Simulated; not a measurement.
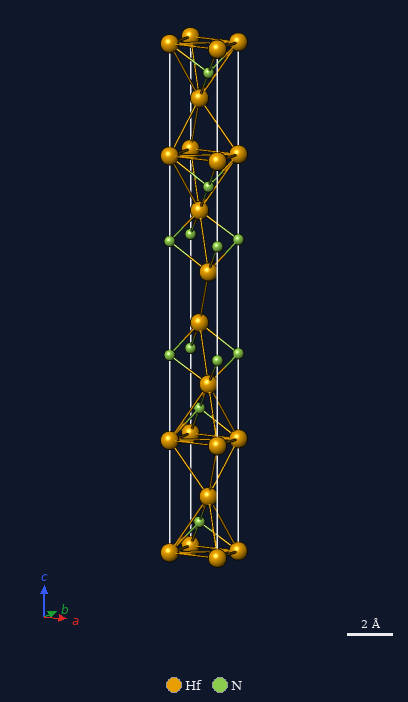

Figure 1. The structure as given in the input (ball-and-stick view of the cell 3 times as large as that of the calculation, set on its symmetry axes, seen slightly off an axis).

## Single-point calculation of Hf3N2

Hf3N2 (5 atoms in the cell), computed with DFT r2SCAN, scalar-relativistic, plane waves, PAW, no spin polarisation.

The structure derives from a Materials Project entry. It belongs to a series of runs on one base structure; here: the database's cell and atoms.

### The program's output
```
basis.fft_grid_basis auto: the FFT boxes are laid along the combinations [[1, 0, -1], [0, 1, -1], [0, 0, 1]] of the cell's own vectors, 3.199, 3.199 and 7.972 Å long. The dense box has 24×24×60 points. Along the cell's own vectors, as sized, it would have 60×60×60, 6.25 times as many. Of the 12 symmetry operations that the crystal satisfies within crystal.symmetry.tolerance (time reversal apart; of a slab, those that keep its plane) the dense box along the cell's own vectors carries 12, and the one as laid loses 8 of those. basis.fft_grid_basis: typed keeps the cell's own vectors: state it where this run's energies or levels are differenced outside the engine with another run's, or held beside a run that keeps those vectors.
Engine: dft, x86_64-unknown-linux-gnu
Pseudopotentials: kind: paw
Pseudopotential: Hf, paw, valence charge 26, recommended cutoff 500 eV (meta_gga), Hf.paw
Pseudopotential: N, paw, valence charge 5, recommended cutoff 500 eV (meta_gga), N.paw
Functional definition: r2SCAN
  parameter k0 = 0.174
  parameter k1 = 0.065
  parameter a1 = 4.9479
  exchange = r2scan_x(k0 = k0, k1 = k1, a1 = a1)
  correlation = r2scan_c
Crystal: 5 atoms, lattice volume = 68.721 Å³
Basis set: ecut = 500 eV, 1733 PW (Γ), FFT grids on a1−a3, a2−a3, a3, exchange–correlation on 96×96×240 points (64 copies of the dense FFT grid, shifted against one another)
Bands: 53, of which v1, the nominal top of the filled ones, is band 44 counted from 1 (43 counted from 0)
Symmetry: 12 space group operations
Space group: R-3m (ITA 166), of the structure as read, at distance tolerance 4.1e-5 Å
k-points: 189 of 1728
Non-local potential: Hf, projectors of the file, l = 0: 3, l = 1: 2, l = 2: 2, l = 3: 3
Non-local potential: N, projectors of the file, l = 0: 2, l = 1: 2, l = 2: 1
PAW form: soft (Blöchl's): semilocal exchange-correlation on the pseudo side does not see the compensation charge
PAW frozen core: Hf, regenerated for the run's functional (the file was generated under x = pbe(κ = 0.804, μ = 0.2195149727645171), c = pbe(β = 0.06672455060314922))
PAW frozen core: N, regenerated for the run's functional (the file was generated under x = pbe(κ = 0.804, μ = 0.2195149727645171), c = pbe(β = 0.06672455060314922))
PAW one-centre angular grid: Hf, 974 points (default); XC on 160 Gauss nodes
PAW one-centre angular grid: N, 302 points (default); XC on 160 Gauss nodes
Initial density: superposition of atomic densities (neutral atoms: chi_scale 0, normalization atom), corrected by the library's trained network
Initial wavefunctions: pseudopotential atomic-orbital guess
Functional: x = r2scan, c = r2scan; τ floored in thin density (d = 2e-4 eV/Å³)
SCF iter   1: F=—  HF=-47976.792352 eV  |F-HF|=—  |Δ(HF+E_count)|=         —  Δρ=1.45e-2  dr2=5.25e-1  dr2_τ=2.80e-1  ethr=1.77e-3  ⟨swp⟩=4.7  Hψ=29740  notcnv=0  defer=70
preconditioner: auto → Kerker (q_TF=auto, 2.843 Å⁻¹)  [metal: Δε(μ)=0.016 eV  Ē_g=18.848 eV  σ=0.100 eV  W_gap=0.09  n_scr=30 (ndim 8)  ℏωp=40.6 eV  f_vac=0.000  D(μ)=1.02/eV (n_scr^D=4)]
SCF iter   2: F=—  HF=-47976.874174 eV  |F-HF|=—  |Δ(HF+E_count)|=   8.18e-2  Δρ=9.28e-3  dr2=2.55e-1  dr2_τ=3.75e-3  ethr=5.97e-4  ⟨swp⟩=2.0  Hψ=17979  notcnv=0  defer=660
SCF iter   3: F=—  HF=-47976.861629 eV  |F-HF|=—  |Δ(HF+E_count)|=   1.25e-2  Δρ=5.65e-3  dr2=1.15e-1  dr2_τ=1.42e-3  ethr=2.90e-4  ⟨swp⟩=2.1  Hψ=14429  notcnv=0  defer=660
SCF iter   4: F=—  HF=-47976.853089 eV  |F-HF|=—  |Δ(HF+E_count)|=   8.54e-3  Δρ=1.92e-3  dr2=7.98e-3  dr2_τ=1.65e-4  ethr=1.31e-4  ⟨swp⟩=2.0  Hψ=11809  notcnv=0  defer=660
SCF iter   5: F=—  HF=-47976.852351 eV  |F-HF|=—  |Δ(HF+E_count)|=   7.38e-4  Δρ=7.94e-4  dr2=8.90e-4  dr2_τ=4.69e-5  ethr=9.07e-6  ⟨swp⟩=2.0  Hψ=13855  notcnv=0  defer=660
SCF iter   6: F=—  HF=-47976.852558 eV  |F-HF|=—  |Δ(HF+E_count)|=   2.07e-4  Δρ=5.99e-4  dr2=3.29e-4  dr2_τ=4.05e-5  ethr=1.01e-6  ⟨swp⟩=2.0  Hψ=17714  notcnv=0  defer=660
SCF iter   7: F=—  HF=-47976.852185 eV  |F-HF|=—  |Δ(HF+E_count)|=   3.73e-4  Δρ=2.23e-4  dr2=4.23e-5  dr2_τ=4.42e-6  ethr=3.74e-7  ⟨swp⟩=2.0  Hψ=17630  notcnv=0  defer=660
SCF iter   8: F=—  HF=-47976.852196 eV  |F-HF|=—  |Δ(HF+E_count)|=   1.11e-5  Δρ=1.09e-4  dr2=1.13e-5  dr2_τ=1.12e-6  ethr=4.80e-8  ⟨swp⟩=2.0  Hψ=18330  notcnv=0  defer=660
SCF iter   9: F=—  HF=-47976.852195 eV  |F-HF|=—  |Δ(HF+E_count)|=   1.23e-6  Δρ=2.97e-5  dr2=7.50e-7  dr2_τ=1.24e-7  ethr=1.29e-8  ⟨swp⟩=2.0  Hψ=15405  notcnv=0  defer=660
SCF iter  10: F=—  HF=-47976.852195 eV  |F-HF|=—  |Δ(HF+E_count)|=   1.66e-7  Δρ=1.03e-5  dr2=1.02e-7  dr2_τ=1.81e-9  ethr=8.53e-10  ⟨swp⟩=2.0  Hψ=17680  notcnv=0  defer=660
SCF iter  11: F=-47976.852195 eV  HF=-47976.852195 eV  |F-HF|=3.57e-9  |Δ(HF+E_count)|=  6.11e-10  Δρ=2.51e-6  dr2=6.13e-9  dr2_τ=3.69e-10  ethr=1.14e-10  ⟨swp⟩=9.8  Hψ=42467  notcnv=0
SCF 1 converged in 11 iterations: F = -47976.852195 eV  dr2 = 6.13e-9
  greatest PAW one-centre occupation: 0.998 electrons in one spin orbital (limit 2), on the Hf atom at site 2 (counted from 0), in its partial waves of l = 3
```

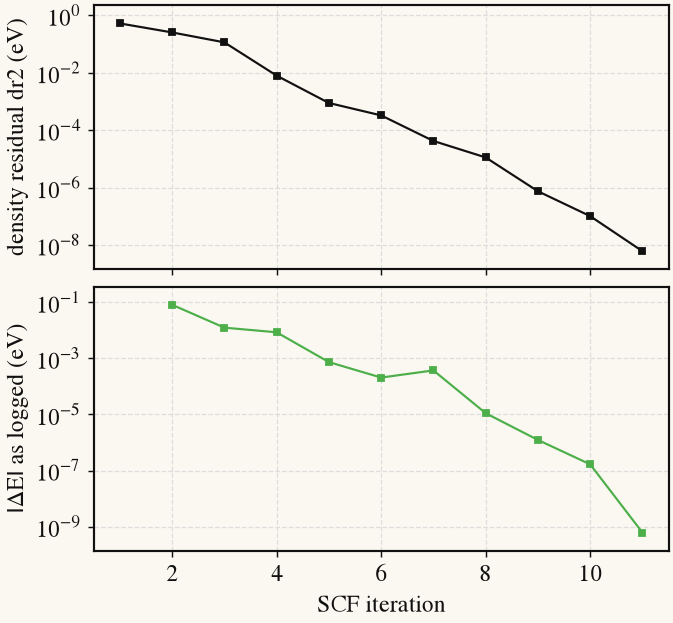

Figure 2. Convergence of the self-consistent field: density residual dr2 and size of the energy change against the SCF iteration. The residual falls at every step.

```
SCF converged after 11 iterations
Free energy (F): -47976.852195 eV
Harris-Foulkes:  -47976.852195 eV  (|F-HF|=3.57e-9)
Internal energy: -47976.846312 eV  (E = F + TS)
E sigma→0 (E₀):  -47976.849254 eV
Entropy (-TS):   -0.005883 eV (-1.177 meV/atom)
Fermi energy:    22.041999 eV
--- Per-component energies (eV) ---
  E_band       = 323.261469
  E_kinetic    = 1538.514700
  E_local      = -14656.155744  (includes V_loc(G=0)·N_el)
  E_nonlocal   = -3654.877854
  E_hartree    = 6936.257450
  E_xc         = -972.958593
  E_vxc        = -1053.331857  (∫ρ·V_xc dr)
  E_paw        = -21114.402412  (= ΣΔE_a)
  E_vpaw       = 4223.921036  (= ΣTr[D̂ρ^β])
  E_aug_tail   = 0.000032  (compensation charges beyond the density's cutoff)
  E_vtau       = 52.672302  (kinetic-family band-sum trace: ∫τ·v_τ [+ j·A + Jᵃ·Aᵃ] dr)
  E_ewald      = -16054.129329
  E_core_change = 0.905436  (= ΣΔE_core)
  E_smearing   = -0.005883  (= −TS)
  E_closure    = -0.000000  (closes the sum)
  Σ components = -47976.852195   (vs F -47976.852195, Δ=0.00e0)
--- Forces (eV/Å), atoms counted from 1 ---
  atom   1  Hf     0.00000000     0.00000000     0.13091527
  atom   2  Hf    -0.00000000    -0.00000000    -0.13091527
  atom   3  Hf     0.00000000     0.00000000     0.00000000
  atom   4  N      0.00000000     0.00000000     0.04117037
  atom   5  N      0.00000000    -0.00000000    -0.04117037
  max |Σ_I F_I| component: 3.47e-17 eV/Å
--- Stress (GPa, compression-positive) ---
        2.140429       0.000000      -0.000000
        0.000000       2.140429      -0.000000
       -0.000000      -0.000000       1.699947
  P = ⅓ Tr σ = 1.9936 GPa (19.936 kbar)
--- Band table (eV; the first three rows and the last of 189) ---
  k-point 0: bands = ["-42.5082", "-41.5156", "-41.4763", "-10.8319", "-10.3260", "-10.3260", "-9.9046", "-9.3579", "-9.2758", "-9.2758", "-9.2074", "-9.2074", "4.3140", "5.7607", "9.1028", "9.1028", "9.1051", "9.1558", "9.1623", "9.1623", "9.1860", "10.0787", "10.0886", "10.0886", "10.0971", "10.0971", "10.0973", "10.1027", "10.1050", "10.1352", "10.1352", "10.1438", "10.1438", "10.1758", "10.1778", "13.7902", "16.3427", "16.3427", "16.6242", "18.2214", "18.2214", "18.6814", "22.2087", "22.7125", "22.9429", "22.9429", "24.0636", "24.0636", "24.2618", "24.2618", "24.9177", "26.0748", "26.5243"]
  k-point 1: bands = ["-42.5054", "-41.5123", "-41.4742", "-10.8189", "-10.3835", "-10.3368", "-9.8827", "-9.3819", "-9.2975", "-9.2875", "-9.2523", "-9.2149", "4.4201", "5.7368", "9.1048", "9.1059", "9.1084", "9.1565", "9.1596", "9.1617", "9.1810", "10.0827", "10.0859", "10.0906", "10.0957", "10.0996", "10.1000", "10.1059", "10.1110", "10.1329", "10.1341", "10.1424", "10.1433", "10.1717", "10.1735", "13.9791", "16.0136", "16.3979", "16.9876", "17.5451", "18.1234", "19.0886", "21.5738", "22.7275", "23.1007", "23.1380", "23.9023", "23.9337", "24.7131", "24.8269", "25.1528", "25.8648", "26.5484"]
  k-point 2: bands = ["-42.4977", "-41.5034", "-41.4687", "-10.7831", "-10.5299", "-10.3662", "-9.8323", "-9.4732", "-9.3811", "-9.3198", "-9.3189", "-9.2357", "4.7036", "5.6704", "9.1119", "9.1143", "9.1178", "9.1493", "9.1593", "9.1613", "9.1685", "10.0822", "10.0934", "10.0957", "10.0966", "10.1063", "10.1066", "10.1118", "10.1211", "10.1292", "10.1315", "10.1394", "10.1405", "10.1608", "10.1635", "14.4897", "15.7207", "16.5229", "16.5411", "17.3484", "17.8951", "19.4409", "20.7915", "22.1180", "23.5576", "23.6370", "24.1862", "24.2072", "24.4969", "25.5901", "25.7473", "26.3370", "26.6437"]
  k-point 188: bands = ["-42.5082", "-41.5161", "-41.4758", "-10.8610", "-10.3261", "-10.3261", "-9.7770", "-9.4589", "-9.2750", "-9.2750", "-9.2082", "-9.2082", "4.3836", "5.6757", "9.1028", "9.1028", "9.1034", "9.1496", "9.1623", "9.1623", "9.1860", "10.0664", "10.0839", "10.0932", "10.0932", "10.0933", "10.0933", "10.0963", "10.1368", "10.1368", "10.1377", "10.1413", "10.1413", "10.1758", "10.1778", "14.1227", "15.7861", "16.3829", "16.3829", "18.1293", "18.1293", "20.0980", "20.9897", "22.6292", "22.6292", "23.6426", "23.6565", "24.8993", "24.8993", "25.1925", "25.1925", "25.9463", "25.9463"]
--- Löwdin populations: 5 sites ---
  site symbol       q [e]
     0     Hf     25.5621
     1     Hf     25.5621
     2     Hf     25.1920
     3      N      5.7189
     4      N      5.7189
  spilling = 0.002798 (of n_electrons = 88.000000)
```

### File populations.tsv
```
# site	symbol	l	j	q
# orbitals = lowdin
# n_electrons = 88.000000
# spilling = 0.002798
0	Hf	0_5S	-	1.954655
0	Hf	0_6S	-	0.664520
0	Hf	1_5P	-	5.983299
0	Hf	2_5D	-	2.965978
0	Hf	3_4F	-	13.993605
1	Hf	0_5S	-	1.954655
1	Hf	0_6S	-	0.664520
1	Hf	1_5P	-	5.983299
1	Hf	2_5D	-	2.965978
1	Hf	3_4F	-	13.993605
2	Hf	0_5S	-	1.951831
2	Hf	0_6S	-	0.441475
2	Hf	1_5P	-	5.982593
2	Hf	2_5D	-	2.823236
2	Hf	3_4F	-	13.992831
3	N	0_2S	-	1.479892
3	N	1_2P	-	4.238968
4	N	0_2S	-	1.479892
4	N	1_2P	-	4.238968
```

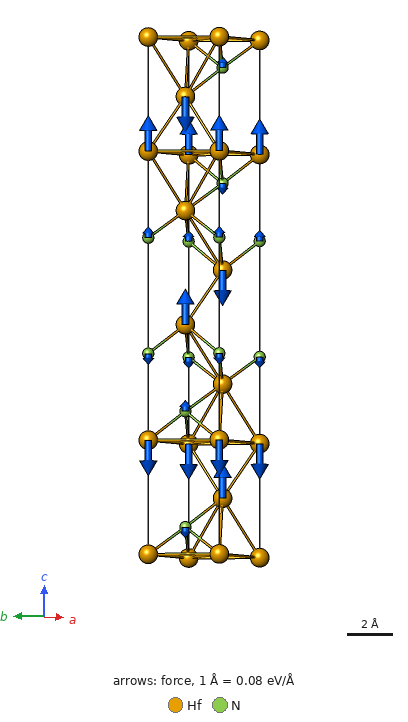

Figure 3. Forces on the atoms as blue arrows (ball-and-stick view of the cell 3 times as large as that of the calculation, set on its symmetry axes, seen at an oblique angle). The largest act on Hf1, Hf2 (0.13 eV/Å); N4, N5 (0.04 eV/Å). Atoms are counted from 1 in the order of the input and aren't labelled in the picture. The geometry is not a stationary point of this energy.

This output came from the following input.

### Input
```yaml
crystal:
  lattice:
    - [1.5994260774, 0.9234290764, 7.7548432223]
    - [-1.5994260774, 0.9234290764, 7.7548432223]
    - [0.0, -1.8468581527, 7.7548432223]
  atoms:
    - { symbol: Hf, position: [0.77941866, 0.77941866, 0.77941866] }
    - { symbol: Hf, position: [0.22058134, 0.22058134, 0.22058134] }
    - { symbol: Hf, position: [0.0, 0.0, 0.0] }
    - { symbol: "N", position: [0.61191553, 0.61191553, 0.61191553] }
    - { symbol: "N", position: [0.38808447, 0.38808447, 0.38808447] }
basis:
  ecutwfc: 500
kpoints:
  mp_grid: { grid: [12, 12, 12] }
hamiltonian:
  xc: r2scan
scf:
  occupations: { method: gaussian, width: 0.1 }
output:
  forces: true
  stress: true
  eigenvalues: true
  populations: true
```

Run as:
```bash
dft run input.yaml --threads 1 --pin off --max-ram 2560MiB --backend cpu --events-out ev --progress --plain --runs-dir out
```

### Summary

```json
{"quantity": "outcome", "value": "converged"}
{"quantity": "space group (tolerance 0.01 Å)", "value": "R-3m (166)"}
{"quantity": "electrons treated", "value": "88"}
{"quantity": "free energy", "value": "−47976.8522 eV"}
{"quantity": "Fermi energy", "value": "22.042 eV"}
{"quantity": "gap on the k-point mesh", "value": "none (metallic)"}
{"quantity": "pressure", "value": "1.99 GPa"}
{"quantity": "largest force (length of the vector)", "value": "0.131 eV/Å"}
{"quantity": "hardware", "value": "1 thread of AMD EPYC (Zen 5), 176 GiB of memory available, shared host"}
{"quantity": "wall time", "value": "44 s"}
{"quantity": "peak memory", "value": "0.93 GiB"}
```

Spin–orbit coupling is left out, which matters for Hf.
